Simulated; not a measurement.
Geometry relaxation, with input and output: Al2Ru (part 1 of 2)

System: Al2Ru (6 atoms in the cell).
Method: DFT, LDA, plane waves, PAW, no spin polarisation.

The structure derives from a Materials Project entry. Figures and captions count atoms from 1; the log counts them from 0 in places.

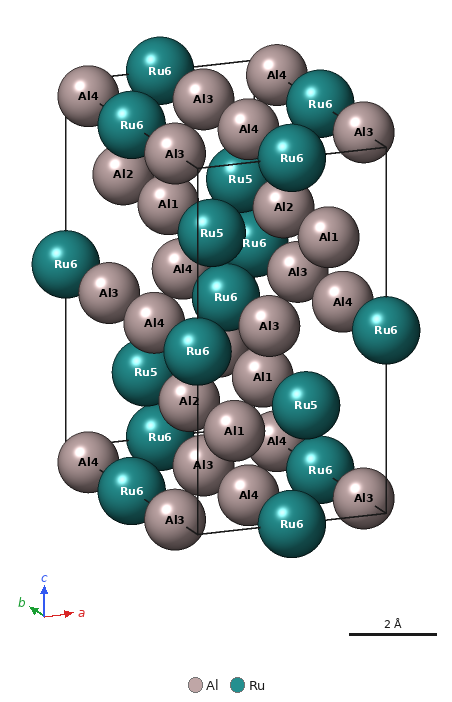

The input geometry (spheres-only view of the cell 4 times as large as that of the calculation, set on its symmetry axes, seen slightly off an axis; atoms are numbered from 1 in the order of the input).

**Input file**
```yaml
crystal:
  lattice:
    - [0.0, 3.9878165647, 4.3849680812]
    - [2.350628383, 0.0, 4.3849680812]
    - [2.350628383, 3.9878165647, 0.0]
  atoms:
    - { symbol: Al, position: [0.0789308005, 0.4210691995, 0.0789308005] }
    - { symbol: Al, position: [0.4210691995, 0.0789308005, 0.4210691995] }
    - { symbol: Al, position: [0.1710691995, 0.8289308005, 0.1710691995] }
    - { symbol: Al, position: [0.8289308005, 0.1710691995, 0.8289308005] }
    - { symbol: Ru, position: [0.75, 0.75, 0.75] }
    - { symbol: Ru, position: [0.5, 0.5, 0.5] }
kpoints:
  mp_grid: { grid: [10, 10, 10] }
hamiltonian:
  xc: lda
scf:
  occupations: { method: gaussian, width: 0.1 }
output:
  forces: true
  eigenvalues: true
  stress: true
relax:
  adjacent_minimum: "off"
  f_tol: 0.001
  max_steps: 60
  cell: { stress_tol: 0.01 }
accuracy: medium
```

Command:
```bash
dft run input.yaml --threads 2 --pin off --max-ram 7168MiB --backend cpu --events-out ev --progress --plain --runs-dir out
```

**Log**
```
Engine: dft, x86_64-unknown-linux-gnu
Pseudopotentials: kind: paw
Pseudopotential: Al, paw, valence charge 3, recommended cutoff 420 eV (normal), Al.paw
Pseudopotential: Ru, paw, valence charge 16, recommended cutoff 420 eV (normal), Ru.paw
Functional definition: SPW92
  exchange = slater_x
  correlation = pw_c
Crystal: 6 atoms, lattice volume = 82.208 Å³
Basis set: ecut = 420 eV, 1621 PW (Γ)
Bands: 28, of which v1, the nominal top of the filled ones, is band 22 counted from 1 (21 counted from 0)
Symmetry: 8 space group operations
Space group: Fddd (ITA 70), of the structure as read, at distance tolerance 4.3e-5 Å
k-points: 171 of 1000
Non-local potential: Al, projectors of the file, l = 0: 2, l = 1: 2, l = 2: 1
Non-local potential: Ru, projectors of the file, l = 0: 3, l = 1: 2, l = 2: 2, l = 3: 1
PAW form: soft (Blöchl's): semilocal exchange-correlation on the pseudo side does not see the compensation charge
PAW frozen core: Al, regenerated for the run's functional, and the local potential with it (the file was generated under x = pbe(κ = 0.804, μ = 0.2195149727645171), c = pbe(β = 0.06672455060314922))
PAW frozen core: Ru, regenerated for the run's functional, and the local potential with it (the file was generated under x = pbe(κ = 0.804, μ = 0.2195149727645171), c = pbe(β = 0.06672455060314922))
PAW one-centre angular grid: Al, 110 points (default); XC on 64 Gauss nodes
PAW one-centre angular grid: Ru, 590 points (default); XC on 64 Gauss nodes
Initial density: superposition of atomic densities (neutral atoms: chi_scale 0, normalization atom), corrected by the library's trained network
Initial wavefunctions: pseudopotential atomic-orbital guess
Functional: x = slater, c = lda
SCF iter   1: F=—  HF=-13572.315047 eV  |F-HF|=—  |Δ(HF+E_count)|=         —  Δρ=6.33e-3  dr2=2.74e-2  ethr=1.77e-3  ⟨swp⟩=6.6  Hψ=22178  notcnv=0
preconditioner: auto → none  [insulator: Δε(μ)=0.135 eV  Ē_g=6.525 eV  σ=0.100 eV  W_gap=0.59  n_scr=16 (ndim 8)  ℏωp=21.7 eV  f_vac=0.000  D(μ)=0.04/eV (n_scr^D=0)  ε∞_Penn≈12.0]
SCF iter   2: F=—  HF=-13572.310776 eV  |F-HF|=—  |Δ(HF+E_count)|=   4.27e-3  Δρ=2.50e-3  dr2=2.22e-3  ethr=6.22e-5  ⟨swp⟩=1.6  Hψ=7686  notcnv=0
SCF iter   3: F=—  HF=-13572.310516 eV  |F-HF|=—  |Δ(HF+E_count)|=   2.59e-4  Δρ=5.41e-4  dr2=8.51e-5  ethr=5.04e-6  ⟨swp⟩=1.6  Hψ=6633  notcnv=0
SCF iter   4: F=—  HF=-13572.310519 eV  |F-HF|=—  |Δ(HF+E_count)|=   2.76e-6  Δρ=4.57e-5  dr2=1.53e-6  ethr=1.93e-7  ⟨swp⟩=2.3  Hψ=7151  notcnv=0
iter 5 did not close the SCF: its close was put off for the readings that it lacked (scf_convergence_deferred on its scf_iter line)
SCF iter   5: F=-13572.310519 eV  HF=-13572.310519 eV  |F-HF|=2.30e-8  |Δ(HF+E_count)|=   9.24e-8  Δρ=9.35e-6  dr2=5.37e-8  ethr=3.48e-9  ⟨swp⟩=2.0  Hψ=7539  notcnv=0
SCF iter   6: F=-13572.310519 eV  HF=-13572.310519 eV  |F-HF|=6.18e-11  |Δ(HF+E_count)|=   1.01e-8  Δρ=1.68e-6  dr2=9.88e-10  ethr=1.22e-10  ⟨swp⟩=5.7  Hψ=19572  notcnv=0
SCF 1 converged in 6 iterations: F = -13572.310519 eV  dr2 = 9.88e-10
  greatest PAW one-centre occupation: 0.999 electrons in one spin orbital (limit 2), on the Ru atom at site 5 (counted from 0), in its partial waves of l = 0
relax step   1: F+E_penalty+E_count = -13572.31051911 eV  Δ(F+E_penalty+E_count) = +0.000e0 eV  max|allowed force component| = 4.013e-2 eV/Å  Δτ_max = 0.0000 Å  P = -4.216 GPa  Ω = 82.208 Å³  (6 SCF iters, dr2 threshold 1.00e-7 eV, accepted)
Crystal: 6 atoms, lattice volume = 79.959 Å³
Basis set: ecut = 420 eV, 1589 PW (Γ)
Initial density: handed on by an earlier stage of this run
Initial wavefunctions: those handed on with the density
iter 1 solved again at ethr=5.32e-5 eV; its pass at ethr=3.10e-3 eV (dr2=2.34e-2 eV) is discarded
SCF iter   1: F=—  HF=-13572.339540 eV  |F-HF|=—  |Δ(HF+E_count)|=         —  Δρ=3.98e-3  dr2=2.06e-2  ethr=5.32e-5  ⟨swp⟩=1.0  Hψ=24268  notcnv=0
preconditioner: auto → none  [insulator: Δε(μ)=0.129 eV  Ē_g=6.695 eV  σ=0.100 eV  W_gap=0.57  n_scr=16 (ndim 8)  ℏωp=22.0 eV  f_vac=0.000  D(μ)=0.04/eV (n_scr^D=0)  ε∞_Penn≈11.8]
SCF iter   2: F=—  HF=-13572.335784 eV  |F-HF|=—  |Δ(HF+E_count)|=   3.76e-3  Δρ=1.03e-3  dr2=8.60e-4  ethr=4.68e-5  ⟨swp⟩=2.4  Hψ=6315  notcnv=0
SCF iter   3: F=—  HF=-13572.335498 eV  |F-HF|=—  |Δ(HF+E_count)|=   2.86e-4  Δρ=2.44e-4  dr2=3.32e-5  ethr=1.96e-6  ⟨swp⟩=2.2  Hψ=8116  notcnv=0
SCF iter   4: F=—  HF=-13572.335483 eV  |F-HF|=—  |Δ(HF+E_count)|=   1.49e-5  Δρ=2.35e-5  dr2=2.44e-7  ethr=7.55e-8  ⟨swp⟩=2.6  Hψ=7047  notcnv=0
iter 5 did not close the SCF: its close was put off for the readings that it lacked (scf_convergence_deferred on its scf_iter line)
SCF iter   5: F=-13572.335483 eV  HF=-13572.335483 eV  |F-HF|=1.28e-9  |Δ(HF+E_count)|=   1.83e-8  Δρ=3.36e-6  dr2=3.85e-9  ethr=5.54e-10  ⟨swp⟩=2.5  Hψ=8010  notcnv=0
SCF iter   6: F=-13572.335483 eV  HF=-13572.335483 eV  |F-HF|=7.28e-11  |Δ(HF+E_count)|=  3.33e-10  Δρ=6.68e-7  dr2=2.11e-10  ethr=8.76e-12  ⟨swp⟩=1.0  Hψ=14052  notcnv=0
the search or the solves at the SCF's close seem to have found levels that the self-consistency loop had missed (the run counts 1). By its estimate they hold under 1e-12 electrons; where the run keeps them, the occupations were computed again with them
SCF 2 converged in 6 iterations: F = -13572.335483 eV  dr2 = 2.11e-10
relax step   2: F+E_penalty+E_count = -13572.33548346 eV  Δ(F+E_penalty+E_count) = -2.496e-2 eV  max|allowed force component| = 2.664e-3 eV/Å  Δτ_max = 0.0001 Å  P = +0.878 GPa  Ω = 79.959 Å³  energy of the carried Pulay correction = +7.485e-4 eV  (6 SCF iters, dr2 threshold 6.00e-7 eV, accepted)
Crystal: 6 atoms, lattice volume = 80.343 Å³
Basis set: ecut = 420 eV, 1597 PW (Γ)
iter 1 solved again at ethr=1.52e-6 eV; its pass at ethr=3.10e-3 eV (dr2=6.70e-4 eV) is discarded
SCF iter   1: F=—  HF=-13572.336547 eV  |F-HF|=—  |Δ(HF+E_count)|=         —  Δρ=7.25e-4  dr2=7.05e-4  ethr=1.52e-6  ⟨swp⟩=2.6  Hψ=23416  notcnv=0
preconditioner: auto → none  [insulator: Δε(μ)=0.153 eV  Ē_g=6.670 eV  σ=0.100 eV  W_gap=0.58  n_scr=16 (ndim 8)  ℏωp=21.9 eV  f_vac=0.000  D(μ)=0.05/eV (n_scr^D=0)  ε∞_Penn≈11.8]
SCF iter   2: F=—  HF=-13572.336422 eV  |F-HF|=—  |Δ(HF+E_count)|=   1.25e-4  Δρ=1.85e-4  dr2=2.76e-5  ethr=1.52e-6  ⟨swp⟩=2.4  Hψ=6099  notcnv=0
SCF iter   3: F=—  HF=-13572.336412 eV  |F-HF|=—  |Δ(HF+E_count)|=   9.13e-6  Δρ=4.71e-5  dr2=1.58e-6  ethr=6.26e-8  ⟨swp⟩=2.3  Hψ=6599  notcnv=0
iter 4 did not close the SCF: its close was put off for the readings that it lacked (scf_convergence_deferred on its scf_iter line)
SCF iter   4: F=-13572.336412 eV  HF=-13572.336412 eV  |F-HF|=2.31e-8  |Δ(HF+E_count)|=   5.96e-7  Δρ=7.44e-6  dr2=3.20e-8  ethr=3.59e-9  ⟨swp⟩=2.3  Hψ=6915  notcnv=0
iter 5 did not close the SCF: its close was put off for the readings that it lacked (scf_convergence_deferred on its scf_iter line)
SCF iter   5: F=-13572.336412 eV  HF=-13572.336412 eV  |F-HF|=1.49e-10  |Δ(HF+E_count)|=   6.45e-9  Δρ=9.85e-7  dr2=3.84e-10  ethr=7.28e-11  ⟨swp⟩=2.1  Hψ=8410  notcnv=0
SCF iter   6: F=-13572.336412 eV  HF=-13572.336412 eV  |F-HF|=3.64e-12  |Δ(HF+E_count)|=  5.46e-11  Δρ=2.40e-7  dr2=1.91e-11  ethr=1.00e-12  ⟨swp⟩=1.0  Hψ=13687  notcnv=0
SCF 3 converged in 6 iterations: F = -13572.336412 eV  dr2 = 1.91e-11
relax step   3: F+E_penalty+E_count = -13572.33641187 eV  Δ(F+E_penalty+E_count) = -9.284e-4 eV  max|allowed force component| = 3.882e-3 eV/Å  Δτ_max = 0.0003 Å  P = -0.035 GPa  Ω = 80.343 Å³  energy of the carried Pulay correction = +6.191e-4 eV  (6 SCF iters, dr2 threshold 6.00e-7 eV, accepted)
Crystal: 6 atoms, lattice volume = 80.332 Å³
iter 1 solved again at ethr=8.29e-10 eV; its pass at ethr=3.10e-3 eV (dr2=3.65e-7 eV) is discarded
SCF iter   1: F=—  HF=-13572.336421 eV  |F-HF|=—  |Δ(HF+E_count)|=         —  Δρ=2.25e-5  dr2=4.36e-7  ethr=8.29e-10  ⟨swp⟩=2.0  Hψ=23684  notcnv=0
preconditioner: auto → none  [insulator: Δε(μ)=0.153 eV  Ē_g=6.670 eV  σ=0.100 eV  W_gap=0.54  n_scr=16 (ndim 8)  ℏωp=21.9 eV  f_vac=0.000  D(μ)=0.05/eV (n_scr^D=0)  ε∞_Penn≈11.8]
SCF iter   2: F=—  HF=-13572.336421 eV  |F-HF|=—  |Δ(HF+E_count)|=   1.53e-7  Δρ=8.20e-6  dr2=3.77e-8  ethr=8.29e-10  ⟨swp⟩=2.1  Hψ=6883  notcnv=0
iter 3 did not close the SCF: its close was put off for the readings that it lacked (scf_convergence_deferred on its scf_iter line)
SCF iter   3: F=-13572.336421 eV  HF=-13572.336421 eV  |F-HF|=8.44e-10  |Δ(HF+E_count)|=   1.50e-8  Δρ=1.65e-6  dr2=1.45e-9  ethr=8.57e-11  ⟨swp⟩=2.1  Hψ=7487  notcnv=0
iter 4 did not close the SCF: its close was put off for the readings that it lacked (scf_convergence_deferred on its scf_iter line)
SCF iter   4: F=-13572.336421 eV  HF=-13572.336421 eV  |F-HF|=2.18e-11  |Δ(HF+E_count)|=  4.66e-10  Δρ=2.94e-7  dr2=3.94e-11  ethr=3.29e-12  ⟨swp⟩=2.4  Hψ=7568  notcnv=0
iter 5 did not close the SCF: its close was put off for the readings that it lacked (scf_convergence_deferred on its scf_iter line)
SCF iter   5: F=-13572.336421 eV  HF=-13572.336421 eV  |F-HF|=0.00e0  |Δ(HF+E_count)|=  3.64e-12  Δρ=6.14e-8  dr2=1.44e-12  ethr=1.00e-12  ⟨swp⟩=1.0  Hψ=4788  notcnv=0
iter 6 did not close the SCF: its close was put off for the readings that it lacked (scf_convergence_deferred on its scf_iter line)
SCF iter   6: F=-13572.336421 eV  HF=-13572.336421 eV  |F-HF|=0.00e0  |Δ(HF+E_count)|=    0.00e0  Δρ=7.03e-9  dr2=1.66e-14  ethr=1.00e-12  ⟨swp⟩=1.0  Hψ=4788  notcnv=0
SCF iter   7: F=-13572.336421 eV  HF=-13572.336421 eV  |F-HF|=0.00e0  |Δ(HF+E_count)|=    0.00e0  Δρ=2.31e-9  dr2=3.57e-15  ethr=1.00e-12  ⟨swp⟩=1.7  Hψ=10461  notcnv=0
SCF 4 converged in 7 iterations: F = -13572.336421 eV  dr2 = 3.57e-15
relax step   4: F+E_penalty+E_count = -13572.33642118 eV  Δ(F+E_penalty+E_count) = -9.310e-6 eV  max|allowed force component| = 1.326e-3 eV/Å  Δτ_max = 0.0002 Å  P = -0.004 GPa  Ω = 80.332 Å³  energy of the carried Pulay correction = +6.229e-4 eV  (7 SCF iters, dr2 threshold 1.31e-8 eV, accepted)
Crystal: 6 atoms, lattice volume = 80.331 Å³
iter 1 solved again at ethr=3.72e-10 eV; its pass at ethr=3.10e-3 eV (dr2=1.64e-7 eV) is discarded
SCF iter   1: F=—  HF=-13572.336422 eV  |F-HF|=—  |Δ(HF+E_count)|=         —  Δρ=1.18e-5  dr2=1.92e-7  ethr=3.72e-10  ⟨swp⟩=2.0  Hψ=23339  notcnv=0
SCF iter   2: F=—  HF=-13572.336422 eV  |F-HF|=—  |Δ(HF+E_count)|=   5.49e-8  Δρ=3.54e-6  dr2=8.16e-9  ethr=3.72e-10  ⟨swp⟩=2.0  Hψ=6969  notcnv=0
iter 3 did not close the SCF: its close was put off for the readings that it lacked (scf_convergence_deferred on its scf_iter line)
SCF iter   3: F=-13572.336422 eV  HF=-13572.336422 eV  |F-HF|=1.07e-10  |Δ(HF+E_count)|=   2.37e-9  Δρ=9.88e-7  dr2=4.29e-10  ethr=1.86e-11  ⟨swp⟩=2.8  Hψ=7539  notcnv=0
iter 4 did not close the SCF: its close was put off for the readings that it lacked (scf_convergence_deferred on its scf_iter line)
SCF iter   4: F=-13572.336422 eV  HF=-13572.336422 eV  |F-HF|=3.64e-12  |Δ(HF+E_count)|=  6.55e-11  Δρ=1.06e-7  dr2=3.84e-12  ethr=1.00e-12  ⟨swp⟩=1.8  Hψ=6524  notcnv=0
iter 5 did not close the SCF: its close was put off for the readings that it lacked (scf_convergence_deferred on its scf_iter line)
SCF iter   5: F=-13572.336422 eV  HF=-13572.336422 eV  |F-HF|=3.64e-12  |Δ(HF+E_count)|=  3.64e-12  Δρ=2.57e-8  dr2=4.49e-13  ethr=1.00e-12  ⟨swp⟩=1.0  Hψ=4788  notcnv=0
iter 6 did not close the SCF: its close was put off for the readings that it lacked (scf_convergence_deferred on its scf_iter line)
SCF iter   6: F=-13572.336422 eV  HF=-13572.336422 eV  |F-HF|=9.09e-12  |Δ(HF+E_count)|=  3.64e-12  Δρ=3.54e-9  dr2=4.86e-15  ethr=1.00e-12  ⟨swp⟩=1.0  Hψ=4788  notcnv=0
SCF iter   7: F=-13572.336422 eV  HF=-13572.336422 eV  |F-HF|=1.82e-12  |Δ(HF+E_count)|=  7.28e-12  Δρ=9.47e-10  dr2=5.19e-16  ethr=1.00e-12  ⟨swp⟩=1.1  Hψ=10284  notcnv=0
SCF 5 converged in 7 iterations: F = -13572.336422 eV  dr2 = 5.19e-16
relax step   5: F+E_penalty+E_count = -13572.33642230 eV  Δ(F+E_penalty+E_count) = -1.118e-6 eV  max|allowed force component| = 2.665e-4 eV/Å  Δτ_max = 0.0001 Å  P = +0.002 GPa  Ω = 80.331 Å³  energy of the carried Pulay correction = +6.233e-4 eV  (7 SCF iters, dr2 threshold 6.94e-10 eV, accepted)
Initial wavefunctions: pseudopotential atomic-orbital guess (no wavefunctions were taken with the density)
iter 1 solved again at ethr=1.45e-7 eV; its pass at ethr=3.10e-3 eV (dr2=6.40e-5 eV) is discarded
SCF iter   1: F=—  HF=-13572.335892 eV  |F-HF|=—  |Δ(HF+E_count)|=         —  Δρ=1.67e-5  dr2=2.50e-8  ethr=1.45e-7  ⟨swp⟩=3.0  Hψ=33215  notcnv=0
eigensolver tolerance schedule: the retry pair's looser diagonalisation over-reported the residual by 2553.89 of it (diagonalisation noise at 0.14 of the residual, at the tolerance the schedule requests for it); recorded, not acted on — ethr = c·dr2/N_el stays at c = 1.0e-1
SCF iter   2: F=—  HF=-13572.335892 eV  |F-HF|=—  |Δ(HF+E_count)|=   1.84e-7  Δρ=8.30e-6  dr2=5.12e-9  ethr=5.69e-11  ⟨swp⟩=2.3  Hψ=8191  notcnv=0
SCF iter   3: F=—  HF=-13572.335892 eV  |F-HF|=—  |Δ(HF+E_count)|=   2.18e-8  Δρ=5.13e-7  dr2=3.57e-11  ethr=1.16e-11  ⟨swp⟩=2.5  Hψ=7756  notcnv=0
SCF iter   4: F=—  HF=-13572.335892 eV  |F-HF|=—  |Δ(HF+E_count)|=  7.28e-11  Δρ=9.74e-8  dr2=6.72e-12  ethr=1.00e-12  ⟨swp⟩=1.2  Hψ=4831  notcnv=0
iter 5 did not close the SCF: its close was put off for the readings that it lacked (scf_convergence_deferred on its scf_iter line)
SCF iter   5: F=-13572.335892 eV  HF=-13572.335892 eV  |F-HF|=0.00e0  |Δ(HF+E_count)|=    0.00e0  Δρ=1.60e-8  dr2=1.83e-13  ethr=1.00e-12  ⟨swp⟩=1.0  Hψ=4788  notcnv=0
iter 6 did not close the SCF: its close was put off for the readings that it lacked (scf_convergence_deferred on its scf_iter line)
SCF iter   6: F=-13572.335892 eV  HF=-13572.335892 eV  |F-HF|=1.82e-12  |Δ(HF+E_count)|=    0.00e0  Δρ=3.49e-9  dr2=2.95e-15  ethr=1.00e-12  ⟨swp⟩=1.0  Hψ=4788  notcnv=0
iter 7 did not close the SCF: its close was put off for the readings that it lacked (scf_convergence_deferred on its scf_iter line)
SCF iter   7: F=-13572.335892 eV  HF=-13572.335892 eV  |F-HF|=3.64e-12  |Δ(HF+E_count)|=  3.64e-12  Δρ=1.66e-9  dr2=7.48e-16  ethr=1.00e-12  ⟨swp⟩=1.0  Hψ=4788  notcnv=0
iter 8 did not close the SCF: its close was put off for the readings that it lacked (scf_convergence_deferred on its scf_iter line)
SCF iter   8: F=-13572.335892 eV  HF=-13572.335892 eV  |F-HF|=0.00e0  |Δ(HF+E_count)|=  3.64e-12  Δρ=5.39e-10  dr2=5.42e-17  ethr=1.00e-12  ⟨swp⟩=1.0  Hψ=4788  notcnv=0
SCF iter   9: F=-13572.335892 eV  HF=-13572.335892 eV  |F-HF|=3.64e-12  |Δ(HF+E_count)|=  3.64e-12  Δρ=2.00e-10  dr2=9.33e-18  ethr=1.00e-12  ⟨swp⟩=2.0  Hψ=10649  notcnv=0
SCF 6 converged in 9 iterations: F = -13572.335892 eV  dr2 = 9.33e-18
relax step   6: F+E_penalty+E_count = -13572.33589217 eV  Δ(F+E_penalty+E_count) = +5.301e-4 eV  max|allowed force component| = 2.364e-4 eV/Å  Δτ_max = 0.0000 Å  P = -0.013 GPa  Ω = 80.331 Å³  stress off target by 1.38e-2 GPa  SCF on the basis re-selected at this cell (its energy is not comparable with the rows above)  (9 SCF iters)
basis re-selected at this cell: Δ(F+E_penalty+E_count) = +5.301e-4 eV, ΔP = -0.015 GPa vs the last step (what re-selecting the basis moved, of the pressure what is left beyond the Pulay correction that the steps carried, after the strain that the cell walked since its last selection, with what the two solves' SCF thresholds leave and, on support functions, any second-order correction that the steps lacked; it is no measure of the basis error at this ecutwfc). This SCF's stress stands 1.38e-2 GPa from its target on what of the cell is left free (relax.cell.stress_tol is 1.00e-2 GPa) and its largest allowed force component is 2.36e-4 eV/Å (relax.f_tol is 1.00e-3 eV/Å): not within both, so this SCF does not close the relaxation
Crystal: 6 atoms, lattice volume = 80.325 Å³
iter 1 solved again at ethr=2.26e-10 eV; its pass at ethr=3.10e-3 eV (dr2=9.95e-8 eV) is discarded
```

The run behind this (6 atoms in its input) took 51 s (wall time) on 2 threads of Intel Xeon 6975P-C (Granite Rapids), with a peak memory of 0.65 GiB. The host was shared, and the program was a development build.
